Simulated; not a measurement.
# NaTaO3 (Pnma): the gap up the ladder of methods, part 2 of 2

Wanted: a ladder of band gaps for NaTaO3 (Pnma), from density functionals to G0W0.

Density functionals, hybrids and G0W0, plane waves, PAW. Known limits of the many-body steps: finite bands, screening cutoff and k mesh; no spin-orbit coupling in G0W0.

So far. Step 4 (HSE06 on the 4×2×4 mesh): Over mesh and listed points the gap is 4.126 eV, direct, at k = Γ. HSE06 against LDA: 4.126 − 2.591 = +1.535 eV. The runs also differ in mesh (4×4×4 and 4×2×4), so how much of this comes from the functional alone is not known. Step 5 (HSE06+SOC on the 4×2×4 mesh): Over mesh and listed points the gap is 4.018 eV, direct, at k = Γ.

## (6) G0W0@LDA, 4×2×4 mesh, 2919 empty bands, screening to 310 eV, hard PAW files

G0W0 replaces the xc potential by a self-energy built once from the orbitals of the start. Levels are corrected in the window of bands that the input names, at points of the mesh.

This step: G0W0 on LDA, plane waves, PAW.

The input, input.yaml:

```yaml
crystal:
  lattice:
    - [5.5212, 0.0, 0.0]
    - [0.0, 7.789, 0.0]
    - [0.0, 0.0, 5.4768]
  atoms:
    - { symbol: Na, position: [0.518, 0.25, 0.0023] }
    - { symbol: Na, position: [0.482, 0.75, 0.9977] }
    - { symbol: Na, position: [0.982, 0.75, 0.5023] }
    - { symbol: Na, position: [0.018, 0.25, 0.4977] }
    - { symbol: Ta, position: [0.0, 0.0, 0.0] }
    - { symbol: Ta, position: [0.0, 0.5, 0.0] }
    - { symbol: Ta, position: [0.5, 0.0, 0.5] }
    - { symbol: Ta, position: [0.5, 0.5, 0.5] }
    - { symbol: O, position: [0.9899, 0.25, 0.9384] }
    - { symbol: O, position: [0.0101, 0.75, 0.0616] }
    - { symbol: O, position: [0.5101, 0.75, 0.4384] }
    - { symbol: O, position: [0.4899, 0.25, 0.5616] }
    - { symbol: O, position: [0.2845, 0.031, 0.2143] }
    - { symbol: O, position: [0.7155, 0.531, 0.7857] }
    - { symbol: O, position: [0.2155, 0.969, 0.7143] }
    - { symbol: O, position: [0.7845, 0.469, 0.2857] }
    - { symbol: O, position: [0.7155, 0.969, 0.7857] }
    - { symbol: O, position: [0.2845, 0.469, 0.2143] }
    - { symbol: O, position: [0.7845, 0.031, 0.2857] }
    - { symbol: O, position: [0.2155, 0.531, 0.7143] }
kpoints:
  mp_grid: { grid: [4, 2, 4] }
hamiltonian:
  xc: lda
  pseudopotentials: { kind: paw, source: dft }
scf:
  occupations: { method: fixed }
gw:
  n_empty_bands: 2919
  ecut_chi: 310.0
  qp_bands: [v4, c4]
  qp_kpoints: band_edges
  screening: { model: contour_deformation }
```

Run with:

```sh
dft run input.yaml --threads 16 --pin off --max-ram 82944MiB --backend cuda --events-out ev --progress --plain --runs-dir out --devices 1 --max-vram 78GiB
```

Numbers of over 12 decimals in the logs are rounded to 6 here.

The log of the run:

```text
GPUs: using 1 of 1 available (devices: 1).
[...]
Crystal: 20 atoms, lattice volume = 235.528 Å³
Basis set: ecut = 930 eV, 15219 PW (Γ)
Bands: 130, of which v1, the nominal top of the filled ones, is band 108 counted from 1 (107 counted from 0)
Symmetry: 8 space group operations
[...]
k-points: 18 of 32
[...]
11   110     12.8913   -14.3181    -5.1085   -20.2702  0.7667    13.7473    13.7350  root
    11   111     12.8950   -14.3368    -5.0519   -20.2256  0.7671    13.7439    13.7319  root
[...]
17   109     12.6983   -14.5971    -4.9412   -20.3640  0.7679    13.5349    13.5239  root
    17   110     12.6983   -14.5971    -4.9412   -20.3640  0.7679    13.5349    13.5239  root
    17   111     12.6983   -14.5971    -4.9412   -20.3640  0.7679    13.5349    13.5239  root
    17   112     12.6983   -14.5971    -4.9412   -20.3640  0.7679    13.5349    13.5239  root
[key lines of the parts left out:]
SCF converged after 11 iterations
```

Wall time 8.9 min (1 × NVIDIA GB200 (shared by 2 runs) with 16 threads of Arm Neoverse V2, shared host); peak memory 37 GiB; 21 min of CPU time.

This step gave:

```
bands summed                                    : 3027
RPA ε∞ on this mesh (eigenvalues)               : 5.205, 5.300, 5.435
plane waves in the screening matrix             : 2911
G0W0 gap over the corrected points              : 4.238 eV
k of the valence top                            : 0, 0, 0
k of the conduction bottom                      : 0, 0, 0
starting gap on the mesh                        : 2.592 eV
Z at the valence top                            : 0.7237
Z at the conduction bottom                      : 0.7918
least direct G0W0 gap over the corrected points : 4.238 eV
```

Over all 18 irreducible mesh points the G0W0 gap is 4.238 eV, direct, at k = Γ. The LDA gap of this run on the mesh is 2.592 eV. The two states that bound the G0W0 gap lie that far apart at the start, so the correction of the gap is 4.238 − 2.592 = +1.646 eV.

## (7) All levels together

Each gap is the least one over the points named; times are wall times on shared hosts, not benchmarks. A G0W0 time includes the run's own self-consistent start. Runs with listed points see these and the mesh alone, so an edge that moves elsewhere is missed. Rows marked * are further runs, not shown as steps, whose inputs differ from the G0W0 step on the same start in the columns given; solver thresholds can differ too.

| level | mesh | files, cutoff | bands summed, screening | points | gap (eV) | valence top | conduction bottom | least direct gap (eV) | time |
| --- | --- | --- | --- | --- | --- | --- | --- | --- | --- |
| LDA | 4×4×4 | soft_2 PAW, 420 eV | - | mesh and path | 2.591 | Γ | Γ | 2.591 | 2 s |
| LDA+SOC | 4×4×4 | soft_2 PAW, 420 eV | - | mesh and listed points | 2.473 | Γ | Γ | 2.473 | 4.7 s |
| HSE06 | 4×2×4 | soft_2 PAW, 420 eV | - | mesh and listed points | 4.126 | Γ | Γ | 4.126 | 18 s |
| HSE06+SOC | 4×2×4 | soft_2 PAW, 420 eV | - | mesh and listed points | 4.018 | Γ | Γ | 4.018 | 1.7 min |
| G0W0@LDA* | 4×2×4 | hard PAW, 930 eV | 811, 120 eV | all 18 irreducible mesh points | 4.045 | Γ | Γ | 4.045 | 71 s |
| G0W0@LDA* | 4×2×4 | hard PAW, 930 eV | 1620, 200 eV | all 18 irreducible mesh points | 4.154 | Γ | Γ | 4.154 | 2.9 min |
| G0W0@LDA | 4×2×4 | hard PAW, 930 eV | 3027, 310 eV | all 18 irreducible mesh points | 4.238 | Γ | Γ | 4.238 | 8.9 min |
| G0W0@LDA* | 4×4×4 | hard PAW, 930 eV | 811, 120 eV | all 27 irreducible mesh points | 4.054 | Γ | Γ | 4.054 | 2.7 min |

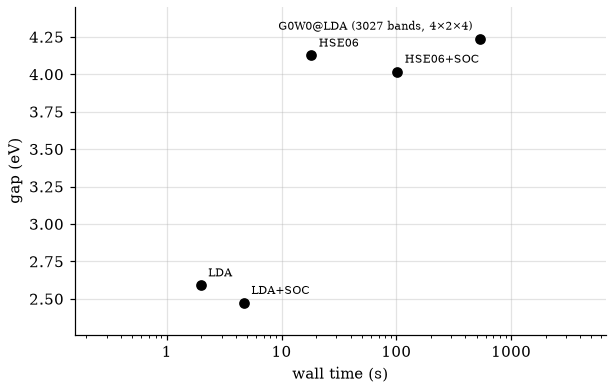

Gap against wall time for the runs shown as steps.

## (8) What came out

| Item | Value |
| --- | --- |
| LDA, over mesh and path | 2.591 eV |
| LDA+SOC, over mesh and listed points | 2.473 eV |
| HSE06, over mesh and listed points | 4.126 eV |
| HSE06+SOC, over mesh and listed points | 4.018 eV |
| G0W0@LDA (3027 bands, 4×2×4), over all 18 irreducible mesh points | 4.238 eV |
| known limits | finite bands, screening cutoff and k mesh; no spin-orbit coupling in G0W0 |

The rows run from 2.473 eV (LDA+SOC) to 4.238 eV (G0W0@LDA (3027 bands, 4×2×4)). They differ in mesh, files, plane-wave cutoff, bands and screening cutoff of G0W0 and the points over which the gap was sought as well as in level, so only pairs that share these are like for like. LDA+SOC against LDA: 2.473 − 2.591 = −0.118 eV, with the same mesh, set of files (read in its fully relativistic form for the spin-orbit run) and cutoff, and both edges at the same k points. The spin-orbit run sees mesh and listed points alone, so its gap is an upper bound: the coupling can move an edge off these points, and the change over the zone, its sign included where it is small, is not known. HSE06+SOC against HSE06: 4.018 − 4.126 = −0.108 eV, with the same mesh, set of files (read in its fully relativistic form for the spin-orbit run) and cutoff, and both edges at the same k points. The spin-orbit run sees mesh and listed points alone, so its gap is an upper bound: the coupling can move an edge off these points, and the change over the zone, its sign included where it is small, is not known. G0W0@LDA (3027 bands, 4×2×4) moves the gap of its own start on the mesh by 4.238 − 2.592 = +1.646 eV, between the same two levels. Both edges that LDA shows over mesh and path lie at k points where levels were corrected. Levels at other points were not corrected, so a lower G0W0 gap elsewhere in the zone is not ruled out. What spin-orbit coupling does to the G0W0 levels was not computed, so no sum with the G0W0 gap is formed. For G0W0@LDA: from 811 bands and 120 eV to 3027 bands and 310 eV the gap moves by 4.238 − 4.045 = +0.193 eV (rung by rung 4.045, 4.154, 4.238 eV); bands and screening cutoff rise together, so their parts are not told apart. A line in one over the bands through the two highest rungs gives 4.238 + (4.238 − 4.154) × 1620 / (3027 − 1620) = 4.335 eV, and through the pair below 4.154 + (4.154 − 4.045) × 811 / (1620 − 811) = 4.263 eV. The two differ by 0.072 eV, not under the 0.030 eV asked, so the law does not hold well over these rungs and the limit is not known. With the 4×4×4 mesh in place of the 4×2×4 mesh and all else as in the G0W0@LDA row with 811 bands, the gap differs by 4.054 − 4.045 = +0.009 eV, and that of the start by 2.598 − 2.592 = +0.006 eV. The G0W0 runs are scalar-relativistic. G0W0 is shown with one set of atomic data (hard PAW), so the error from the files is not known here. Failed or unusable runs of this series, left out of the table: G0W0@HSE06 (4×2×4 mesh, hard PAW files, 930 eV, 1512 empty bands) reached its time limit after 16 min; G0W0@PBE0 (4×2×4 mesh, hard PAW files, 930 eV, 1512 empty bands) reached its time limit after 12 min.

[Paths, hosts, dates, memory and timing lines, banners, echoed tables and standing remarks are left out of the program output.]

[Logs are printed without paths, hosts, clocks, repeated set-up lines and the standing remarks that a program may print on its own settings, such as how far it seeks lower states.]

[Runs of the session that timed out or met a known fault of the program may be left out.]

[Cells called generated may have been cut or substituted from an entry of the Crystallography Open Database or the Materials Project.]

[Hosts, paths, dates, database ids (printed as entryN), source tags and the programs' standing remarks are cut or masked in the printed files.]

[Where an RPA ε∞ is given, it is that of the G0W0 mesh and is not shown converged in it. Names of k-points follow the symmetry that the program found, which can be lower than the space group named. Band edges on a path are those of the sampled points; other points can move an edge, and change direct to indirect where valleys lie close.]

[Hybrid gaps are those of their k-mesh and are not shown converged in it.]
